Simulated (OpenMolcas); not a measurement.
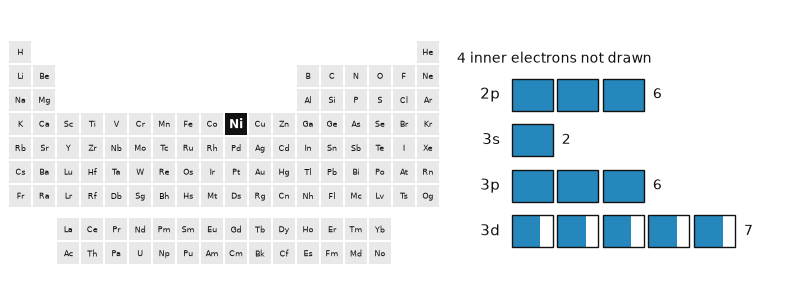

**Figure 1.** Left, the place of nickel in the periodic table; right, the outer shells of the leading configuration of the lowest level: a box for each of the 2l + 1 orbitals, shaded by the share of the shell that is filled, with the electron count at the right.

## Ni³⁺: multiconfigurational calculation

System: Ni³⁺, among 6 point charges of −2.2 e at 1.85 Å, trigonal antiprism (D3d), axial distortion 1.15, whose field is part of the energies.
Method: state-averaged SS-CASPT2, IPEA shift 0.25, imaginary shift 0.1 hartree, closed shells 3s 3p correlated, active space 7 electrons in the shell 3d, basis ANO-RCC-VDZP, DKH2 scalar Hamiltonian, spin-orbit coupling by RASSI with atomic mean-field integrals (OpenMolcas).

**Results in brief**

```tsv
quantity	value
outcome	converged
energy of the lowest spin-free term	−1528.68594 hartree
energy of the lowest spin-orbit level	−1528.68898 hartree
CASPT2 correlation energy	−0.3750 hartree
largest spread among components of a term	58.3 cm⁻¹
lowest reference weight	0.943
hardware	1 thread of Arm Neoverse V1, 24 GiB of memory available, shared host
wall time	3.3 s
```

**Notes**

The components of ²E, which symmetry makes degenerate, are split by 58 cm⁻¹ in CASPT2. This is an artefact; the levels of such states rest on averages and are uncertain by about as much. Caveats: point charges lack covalency, field too small at true ligand charges; small active space favours high spin, ground spin may be wrong.

**Input**
```
&GATEWAY
Coord
1

Ni 0.0 0.0 0.0
Basis=ANO-RCC-VDZP
Group=XYZ
NoMove
AngMom=0.0 0.0 0.0
AMFI
XField
3 Angstrom 0
0.000000 1.647569 0.841437 -2.200000
1.426837 -0.823785 0.841437 -2.200000
1.426837 0.823785 -0.841437 -2.200000
&SEWARD
&RASSCF
FileOrb=start.orb
Symmetry=1
Spin=4
nActEl=7 0 0
Inactive=3 6
Ras2=5 0
CIRoot=10 10 1
SDav=10
CIMx=300
Iter=120 100
PrWF=0.3
OrbListing=Nothing
MaxOrb=0
>>> COPY $Project.JobIph JOB001
&RASSCF
FileOrb=start.orb
Symmetry=1
Spin=2
nActEl=7 0 0
Inactive=3 6
Ras2=5 0
CIRoot=40 40 1
SDav=40
CIMx=300
Iter=120 100
PrWF=0.3
OrbListing=Nothing
MaxOrb=0
>>> COPY $Project.JobIph JOB002
&RASSI
NrOfJobIphs=2 10 40
1 2 3 4 5 6 7 8 9 10
1 2 3 4 5 6 7 8 9 10 11 12 13 14 15 16 17 18 19 20 21 22 23 24 25 26 27
28 29 30 31 32 33 34 35 36 37 38 39 40
IphNames
JOB001
JOB002
EJob
SpinOrbit
DIPRint=1.0
SOCoupling=1000.0
Subsets=2
Property=9
'ANGMOM' 1 'ANGMOM' 2 'ANGMOM' 3 'MLTPL  1' 1 'MLTPL  1' 2 'MLTPL  1' 3
'AMFI' 1 'AMFI' 2 'AMFI' 3
SOProperty=3
'ANGMOM' 1 'ANGMOM' 2 'ANGMOM' 3
>>> COPY JOB001 $Project.JobIph
&CASPT2
Multistate=10 1 2 3 4 5 6 7 8 9 10
NoMult
Frozen=2 3
IPEA=0.25
Imaginary=0.1
MaxIter=60
WThr=0.0 0.3 0.05
PrWF=0.5
NoMix
>>> COPY JOB002 $Project.JobIph
&CASPT2
Multistate=40 1 2 3 4 5 6 7 8 9 10 11 12 13 14 15 16 17 18 19 20 21 22
23 24 25 26 27 28 29 30 31 32 33 34 35 36 37 38 39 40
NoMult
Frozen=2 3
IPEA=0.25
Imaginary=0.1
MaxIter=60
WThr=0.0 0.3 0.05
PrWF=0.5
NoMix
```

The file start.orb holds starting orbitals from an earlier step. A driver script formed the levels outside the program, from RASSI's spin-orbit matrix and the CASPT2 energies (for multi-state variants, the effective Hamiltonian), averaged over the components of each term or state. The log and the time are those of the CASPT2 step.

Run as:
```bash
OMP_NUM_THREADS=1 MOLCAS_MEM=1689 MOLCAS_PROJECT=a pymolcas a.inp > a.log  # once for each step of the input, in one work folder
```

**The program's output (extracts)**
```
--- CASPT2 ---
Orbital specifications:
      -----------------------

      Symmetry species                           1   2
                                                ag  au
      Frozen orbitals                            2   3
      Inactive orbitals                          1   3
      Active orbitals                            5   0
      Secondary orbitals                         7  13
      Deleted orbitals                           0   0
      Number of basis functions                 15  19
Type of calculation                        SS-CASPT2
      Fock operator                              state-specific
      IPEA shift                                 0.25
      Real shift                                 0.00
      Imaginary shift                            0.10
      The input orbitals will be transformed to quasi-canonical
Reference energy:       -1528.3109829023
      E2 (Non-variational):      -0.3749064027
      Shift correction:          -0.0000949086
      E2 (Variational):          -0.3750013113
      Total energy:           -1528.6859842136
      Residual norm:              0.0000000561
      Reference weight:           0.95012
      Contributions to the CASPT2 correlation energy
      Active & Virtual Only:         -0.1513857271
      One Inactive Excited:          -0.1659545907
      Two Inactive Excited:          -0.0575660849
Reference energy:       -1528.3109828913
      E2 (Non-variational):      -0.3748093355
      Shift correction:          -0.0000949357
      E2 (Variational):          -0.3749042712
      Total energy:           -1528.6858871624
      Residual norm:              0.0000003569
      Reference weight:           0.95016
      Contributions to the CASPT2 correlation energy
      Active & Virtual Only:         -0.1513214620
      One Inactive Excited:          -0.1659138564
      Two Inactive Excited:          -0.0575740171
::    CASPT2 Root  1     Total energy:  -1528.68598421
::    CASPT2 Root  2     Total energy:  -1528.68588716
::    CASPT2 Root  3     Total energy:  -1528.68044744
::    CASPT2 Root  4     Total energy:  -1528.66414298
::    CASPT2 Root  5     Total energy:  -1528.66420998
::    CASPT2 Root  6     Total energy:  -1528.64990291
::    CASPT2 Root  7     Total energy:  -1528.63243438
::    CASPT2 Root  8     Total energy:  -1528.58930458
::    CASPT2 Root  9     Total energy:  -1528.58942219
::    CASPT2 Root 10     Total energy:  -1528.54071576
--- CASPT2 ---
Orbital specifications:
      -----------------------

      Symmetry species                           1   2
                                                ag  au
      Frozen orbitals                            2   3
      Inactive orbitals                          1   3
      Active orbitals                            5   0
      Secondary orbitals                         7  13
      Deleted orbitals                           0   0
      Number of basis functions                 15  19
Type of calculation                        SS-CASPT2
      Fock operator                              state-specific
      IPEA shift                                 0.25
      Real shift                                 0.00
      Imaginary shift                            0.10
      The input orbitals will be transformed to quasi-canonical
Reference energy:       -1528.2192844981
      E2 (Non-variational):      -0.3802201985
      Shift correction:          -0.0001021170
      E2 (Variational):          -0.3803223155
      Total energy:           -1528.5996068136
      Residual norm:              0.0000007871
      Reference weight:           0.94997
      Contributions to the CASPT2 correlation energy
      Active & Virtual Only:         -0.1533247665
      One Inactive Excited:          -0.1686609897
      Two Inactive Excited:          -0.0582344424
Reference energy:       -1528.2192844770
      E2 (Non-variational):      -0.3803319084
      Shift correction:          -0.0001007212
      E2 (Variational):          -0.3804326296
      Total energy:           -1528.5997171066
      Residual norm:              0.0000007333
      Reference weight:           0.94993
      Contributions to the CASPT2 correlation energy
      Active & Virtual Only:         -0.1533363091
      One Inactive Excited:          -0.1687636321
      Two Inactive Excited:          -0.0582319672
::    CASPT2 Root  1     Total energy:  -1528.59960681
::    CASPT2 Root  2     Total energy:  -1528.59971711
::    CASPT2 Root  3     Total energy:  -1528.59024144
::    CASPT2 Root  4     Total energy:  -1528.59029839
::    CASPT2 Root  5     Total energy:  -1528.58960635
::    CASPT2 Root  6     Total energy:  -1528.58913048
::    CASPT2 Root  7     Total energy:  -1528.58448987
::    CASPT2 Root  8     Total energy:  -1528.58452708
::    CASPT2 Root  9     Total energy:  -1528.57261833
::    CASPT2 Root 10     Total energy:  -1528.57428674
::    CASPT2 Root 11     Total energy:  -1528.57436035
::    CASPT2 Root 12     Total energy:  -1528.56244800
::    CASPT2 Root 13     Total energy:  -1528.56242714
::    CASPT2 Root 14     Total energy:  -1528.57124492
::    CASPT2 Root 15     Total energy:  -1528.55128746
::    CASPT2 Root 16     Total energy:  -1528.54595054
::    CASPT2 Root 17     Total energy:  -1528.54596423
::    CASPT2 Root 18     Total energy:  -1528.54362025
::    CASPT2 Root 19     Total energy:  -1528.54180534
::    CASPT2 Root 20     Total energy:  -1528.54207084
::    CASPT2 Root 21     Total energy:  -1528.53352702
::    CASPT2 Root 22     Total energy:  -1528.52460231
::    CASPT2 Root 23     Total energy:  -1528.52460695
::    CASPT2 Root 24     Total energy:  -1528.52646087
::    CASPT2 Root 25     Total energy:  -1528.52650834
::    CASPT2 Root 26     Total energy:  -1528.51521808
::    CASPT2 Root 27     Total energy:  -1528.51798599
::    CASPT2 Root 28     Total energy:  -1528.51801456
::    CASPT2 Root 29     Total energy:  -1528.46773577
::    CASPT2 Root 30     Total energy:  -1528.46629419
```

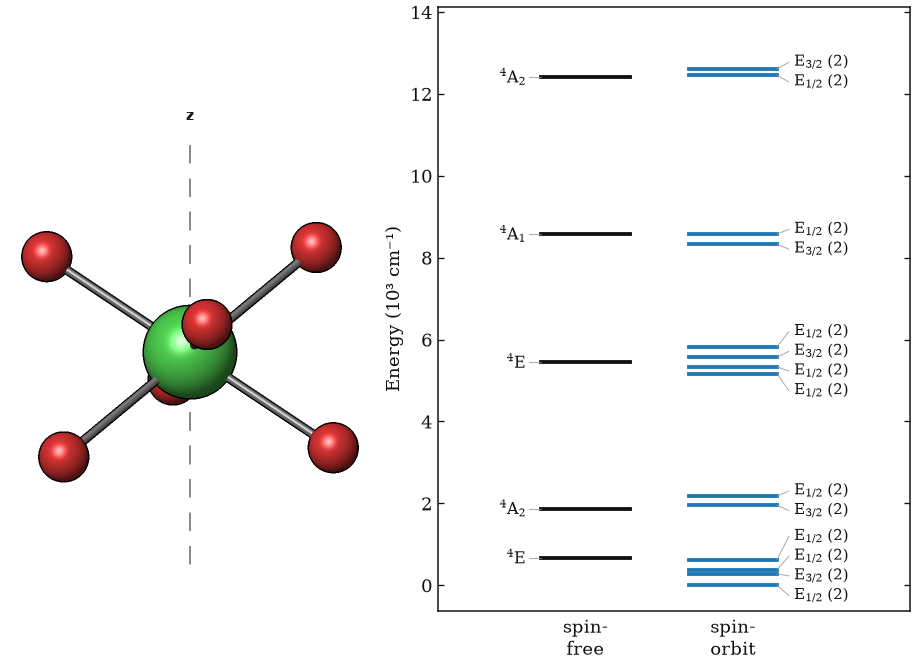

**Figure 2.** Ni³⁺ (3d⁷) among 6 point charges of −2.2 e at 1.85 Å, arranged as: trigonal antiprism (D3d), axial distortion 1.15, with its levels. Labels give the representation in O, Td, D4 or D3 as the site allows (double group for half-integer spin) where it could be assigned and, in brackets, the degeneracy; spin-free states, where drawn, share the zero of the spin-orbit levels. The ground level is E₁/₂, a Kramers doublet, 100 % from states of spin multiplicity 4. Its principal g values are 1.70, 5.41 and 5.41, easy-plane. The next level lies at 277 cm⁻¹ (E₃/₂). The lowest spin-free state is ⁴E, from the free-ion F term; of the same spin there follow at 1,200 cm⁻¹ (⁴A₂), 4,780 cm⁻¹ (⁴E) and 7,910 cm⁻¹ (⁴A₁) above it.
